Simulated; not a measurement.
# MgB2 (P6/mmm): cost and accuracy of phonon frequencies, part 3 of 3

Wanted: the same phonon run on MgB2 (P6/mmm) at several levels of theory.

DFT PBEsol, scalar-relativistic, plane waves, PAW (the session's first sound run).

So far, highest optical mode at the zone centre (no LO-TO term) (cm⁻¹): step 4 (phonons at this level, cutoff 420 eV, level PBEsol, PAW) 692; step 6 (LDA, PAW, cell volume -3.0 %) 709; step 8 (PBE, PAW, cell volume +1.5 %) 686.

**10. Phonons at this level, cutoff 420 eV, level PBE+D3(BJ), PAW**

Level of this step: DFT PBE+D3(BJ), scalar-relativistic, plane waves, PAW.

Phonons at this level's own cell.

Input file input.yaml:

```yaml
crystal:
  lattice:
    - [3.0461779375, 0.0, 0.0]
    - [-1.5230889688, 2.6380674783, 0.0]
    - [0.0, 0.0, 3.4734092325]
  atoms:
    - { symbol: Mg, position: [0.0, 0.0, 0.0] }
    - { symbol: B, position: [0.3333333333, 0.6666666667, 0.5] }
    - { symbol: B, position: [0.6666666667, 0.3333333333, 0.5] }
kpoints:
  mp_grid: { grid: [15, 15, 12] }
hamiltonian:
  xc: pbe
  dispersion: d3bj
scf:
  occupations: { method: methfessel_paxton, width: 0.2 }
output:
  eigenvalues: true
phonons:
  method: dfpt
```

The run is started by

```bash
$ dft run input.yaml --threads 4 --pin off --max-ram 16384MiB --backend cpu --events-out ev --progress --plain --runs-dir out
```

Numbers of over 12 decimals in the logs are rounded to 6 here.

The program printed:

```text
[...]
Crystal: 3 atoms, lattice volume = 27.912 Å³
Basis set: ecut = 420 eV, 539 PW (Γ), exchange–correlation on 48×48×48 points (8 copies of the dense FFT grid, shifted against one another)
Bands: 12, of which v1, the nominal top of the filled ones, is band 8 counted from 1 (7 counted from 0)
Symmetry: 24 space group operations
k-points: 448 of 2700 (irreducible under 4 space group operations, time reversal used)
[...]
pairwise dispersion correction: d3bj (s6 = 1.0, s8 = 0.7875, a1 = 0.4289, a2_bohr = 4.4407), with the weights of each atom's references fixed at the reference crystal's, and the forces and stress that the weights' published response gives there kept as a pressure on the atom's counted neighbours (hamiltonian.dispersion)
  ASR residual per site (eV/Å²): 7.03e-6 5.45e-6 5.45e-6
  Γ frequencies (cm⁻¹): 0.00 0.00 0.00 350.37 350.37 426.16 599.60 599.60 701.24
[...]
[key lines of the parts left out:]
SCF converged after 10 iterations
Free energy (F): -2236.889636 eV
Fermi energy:    9.659405 eV
```

It took 16 s on 4 threads of Arm Neoverse V1, shared host; peak memory 0.7 GiB.

The highest optical mode at the zone centre (no LO-TO term) is 701.2 cm⁻¹, +9.5 cm⁻¹ against the base run, at a volume -1.9 % from the base. Acoustic zeros apart, the lowest mode solved is real, 350 cm⁻¹.

**11. Relaxation at the next level, cutoff 500 eV, level r2SCAN, PAW**

The meta-GGA r2SCAN uses the kinetic energy density and often gives cells nearer experiment than a GGA. The cell is relaxed at this level first, starting from the base cell; the level goes from PBEsol, PAW to r2SCAN, PAW, with a cutoff of 500 eV.

This step: DFT r2SCAN, scalar-relativistic, plane waves, PAW.

Input file input.yaml:

```yaml
crystal:
  lattice:
    - [3.0621348702, 0.0, 0.0]
    - [-1.5310674351, 2.6518865874, 0.0]
    - [0.0, 0.0, 3.5030699025]
  atoms:
    - { symbol: Mg, position: [0.0, 0.0, 0.0] }
    - { symbol: B, position: [0.3333333333, 0.6666666667, 0.5] }
    - { symbol: B, position: [0.6666666667, 0.3333333333, 0.5] }
kpoints:
  mp_grid: { grid: [15, 15, 12] }
hamiltonian:
  xc: r2scan
scf:
  occupations: { method: methfessel_paxton, width: 0.2 }
output:
  forces: true
  stress: true
  eigenvalues: true
relax:
  adjacent_minimum: "off"
  f_tol: 0.001
  max_steps: 60
  cell: { stress_tol: 0.01 }
```

The program printed:

```text
[...]
Crystal: 3 atoms, lattice volume = 28.446 Å³
Basis set: ecut = 500 eV, 745 PW (Γ), exchange–correlation on 96×96×108 points (64 copies of the dense FFT grid, shifted against one another)
Bands: 12, of which v1, the nominal top of the filled ones, is band 8 counted from 1 (7 counted from 0)
Symmetry: 24 space group operations
[...]
k-points: 189 of 2700
[...]
--- Relaxed structure (4 steps of the walk, 4 accepted, 1 SCFs on fresh bases) ---
[...]
cell:  # Å, volume = 28.6511 Å³
    - [3.066212, 0, 0]
    - [-1.533106, 2.655418, 2.8698343544892297e-19]
    - [0, 3.7909729624653065e-19, 3.518893]
  atoms:
    - { symbol: Mg, position: [0, 0, 0.0] }
    - { symbol: B, position: [0.333333, 0.666667, 0.500000] }
    - { symbol: B, position: [0.666667, 0.333333, 0.500000] }
[key lines of the parts left out:]
SCF converged after 5 iterations
Free energy (F): -2240.060801 eV
Fermi energy:    9.388752 eV
P = ⅓ Tr σ = 0.0006 GPa (0.006 kbar)
```

Elapsed: 10 s, on 4 threads; peak memory 0.45 GiB; 38 s of CPU time.

Step by step:

```
step  energy less that of the first step (eV)  largest force component (eV/Å)  pressure (GPa)  volume (Å³)
   1                                   0.0000                          0.0000            1.01        28.45
   2                                  -0.0006                          0.0000            0.33        28.59
   3                                  -0.0007                          0.0000           -0.04        28.66
   4                                  -0.0007                          0.0000            0.00        28.65
  5*                                  -0.0007                          0.0000            0.00        28.65
```

Relaxation steps marked * repeat the geometry before them on a plane-wave basis chosen anew for their cell, so energy and pressure can jump there.

The run keeps the 24 symmetry operations that it works with, so distortions that break them were not tested.

```
conventional cell, symmetrised  before  after  change
                         a (Å)   3.062  3.066  +0.1 %
                         b (Å)   3.062  3.066  +0.1 %
                         c (Å)   3.503  3.519  +0.5 %
              volume (Å³/atom)    9.48   9.55  +0.7 %
```

The relaxed structure:

```xyz
3
Lattice="3.0662 0.0000 0.0000 -1.5331 2.6554 0.0000 0.0000 0.0000 3.5189" Properties=species:S:1:pos:R:3 pbc="T T T"
Mg    0.0000    0.0000    0.0000
B     0.0000    1.7703    1.7594
B     1.5331    0.8851    1.7594
```

The volume is 9.55 Å³/atom, +0.7 % against the base level.

The cell grew by 0.7 % in volume.

**12. Phonons at this level, cutoff 500 eV, level r2SCAN, PAW**

Phonons at this level's own cell.

input.yaml, the sections that differ from step 11:

```yaml
crystal:
  lattice:
    - [3.066212183, 0.0, 0.0]
    - [-1.5331060915, 2.6554176439, 0.0]
    - [0.0, 0.0, 3.5188931024]
  atoms:
    - { symbol: Mg, position: [0.0, 0.0, 0.0] }
    - { symbol: B, position: [0.3333333333, 0.6666666667, 0.5] }
    - { symbol: B, position: [0.6666666667, 0.3333333333, 0.5] }
output:
  eigenvalues: true
phonons:
  method: dfpt
# kpoints, hamiltonian, scf: as in step 11
# relax: removed
```

The program printed:

```text
[...]
Crystal: 3 atoms, lattice volume = 28.651 Å³
Basis set: ecut = 500 eV, 745 PW (Γ), exchange–correlation on 120×120×135 points (125 copies of the dense FFT grid, shifted against one another)
Bands: 12, of which v1, the nominal top of the filled ones, is band 8 counted from 1 (7 counted from 0)
Symmetry: 24 space group operations
k-points: 728 of 2700 (irreducible under 2 space group operations, time reversal used)
[...]
k-point 2: bands = [... 4 lower, -3.6796, 4.6492, 9.9005, 9.9005, 13.4713, 16.1975, 16.1975, 18.0833]
  k-point 727: bands = [... 4 lower, -0.8966, 3.5286, 5.1689, 8.5608, 13.3088, 14.7431, 17.2356, 18.3750]
[...]
ASR residual: 2.413e-4 → 0.000e0 eV/Å²; symmetrization residual: 2.651e-6 eV/Å²
  ASR residual per site (eV/Å²): 2.41e-4 1.46e-4 1.46e-4
  Γ frequencies (cm⁻¹): 0.00 0.00 0.00 340.01 340.01 403.09 573.37 573.37 707.84
[...]
[key lines of the parts left out:]
SCF converged after 9 iterations
Free energy (F): -2240.060828 eV
Fermi energy:    9.388751 eV
```

Wall time 90 s (4 threads); peak memory 1.4 GiB; 5.9 min of CPU time.

The highest optical mode at the zone centre (no LO-TO term) is 707.8 cm⁻¹, +16.1 cm⁻¹ against the base run, at a volume +0.7 % from the base. Acoustic zeros apart, the lowest mode solved is real, 340 cm⁻¹.

**13. Side by side**

Times are for 4 threads of Arm Neoverse V1, shared host. Results by setting:

```
no.            level  highest optical mode at the zone centre (no LO-TO term) (cm⁻¹)  volume per atom (Å³)  lowest optical zone-centre mode (cm⁻¹)  time  memory (GiB)
  1      PBEsol, PAW                                                           691.8                 9.482                                   339.1  15 s          0.71
  2         LDA, PAW                                                           708.6                 9.195                                   346.8  15 s          0.69
  3         PBE, PAW                                                           686.2                 9.627                                   329.7  15 s          0.71
  4  PBE+D3(BJ), PAW                                                           701.2                 9.304                                   350.4  16 s          0.70
  5      r2SCAN, PAW                                                           707.8                 9.550                                   340.0  90 s           1.4
```

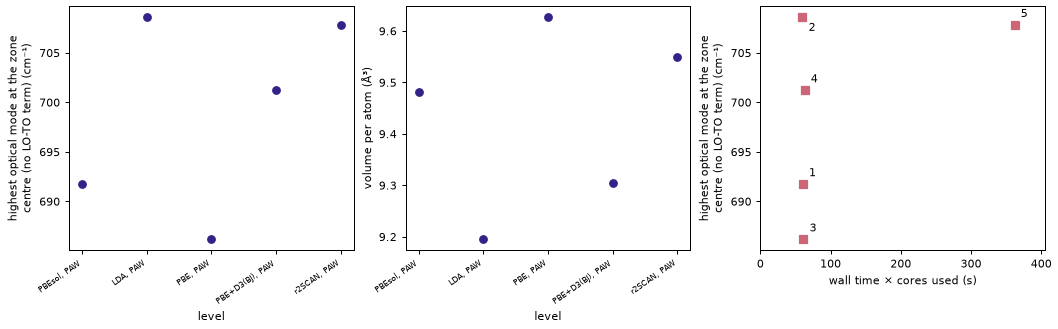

The series as plots; the last panel sets the first result against cost, with the runs numbered as in the table.

**14. The ladder**

All rungs together, with their cost.

Cost is the CPU time of the rung's last relaxation and its phonon run. Ladder, by row:

```
          level  volume (Å³/atom)  gap on mesh (eV)  highest optical mode at Γ (cm⁻¹)  lowest solved mode, acoustic zeros apart (cm⁻¹)  highest frequency (cm⁻¹)  zero-point energy (eV/cell)  mean ε∞  core-minutes
    PBEsol, PAW             9.482                 0                             691.8                                            339.1                         –                            –        –           1.1
       LDA, PAW             9.195                 0                             708.6                                            346.8                         –                            –        –           1.4
       PBE, PAW             9.627                 0                             686.2                                            329.7                         –                            –        –           1.5
PBE+D3(BJ), PAW             9.304                 0                             701.2                                            350.4                         –                            –        –           1.5
    r2SCAN, PAW              9.55                 0                             707.8                                              340                         –                            –        –           6.5
```

**15. Summary of results**

- highest optical mode at the zone centre (no LO-TO term), PBEsol, PAW: 692 cm⁻¹
- highest optical mode at the zone centre (no LO-TO term), LDA, PAW: 709 cm⁻¹
- highest optical mode at the zone centre (no LO-TO term), PBE, PAW: 686 cm⁻¹
- highest optical mode at the zone centre (no LO-TO term), PBE+D3(BJ), PAW: 701 cm⁻¹
- highest optical mode at the zone centre (no LO-TO term), r2SCAN, PAW: 708 cm⁻¹

**Reading.** By the CPU time of the phonon run, the cheapest rung within 2 % of the dearest one (r2SCAN, PAW, 708 cm⁻¹) in this frequency is LDA, PAW (709 cm⁻¹). Cost alone does not say which rung is right; that takes a measurement or a higher method. Across the rungs the highest optical mode at the zone centre (no LO-TO term) spans 686 cm⁻¹ (PBE, PAW) to 709 cm⁻¹ (LDA, PAW), a spread of 3.2 % of the base value, while the cell spans 9.20 (LDA, PAW) to 9.63 Å³/atom (PBE, PAW). The phonon runs cost from 56 s (LDA, PAW) to 5.9 min (r2SCAN, PAW) of CPU time. The lowest optical mode at Γ spans 330 cm⁻¹ (PBE, PAW) to 350 cm⁻¹ (PBE+D3(BJ), PAW). With no gap, or one that is small against the smearing, the frequencies hang on the k mesh and the smearing, most of all near Kohn anomalies. In the phonons the program treats the change of the C6 weights of the dispersion term with coordination only in part. These are harmonic frequencies at zero temperature: anharmonic shifts, linewidths and thermal expansion are left out.

Computed beside measured:

```
                               quantity  measured   PBEsol, PAW      LDA, PAW      PBE, PAW  PBE+D3(BJ), PAW   r2SCAN, PAW
Raman mode, E2g in-plane boron … (cm⁻¹)       605  590 (-2.5 %)  596 (-1.5 %)  569 (-5.9 %)     600 (-0.9 %)  573 (-5.2 %)
```

Measured values from arxiv:cond-mat/0106356 (2001).

Verdict: For the Raman mode, of the levels listed nearest comes PBE+D3(BJ), PAW (-0.9 %, good agreement) and farthest PBE, PAW (-5.9 %, fair agreement). The grades are ours: good and fair within 3 and 7 % for the Raman mode. For Raman mode the calculation has a static lattice, without zero-point motion or thermal expansion.

[Logs are printed without paths, hosts, clocks, repeated set-up lines and the standing remarks that a program may print on its own settings, such as how far it seeks lower states.]

[Hosts, paths, dates, database ids (printed as entryN), source tags and the programs' standing remarks are cut or masked in the printed files.]
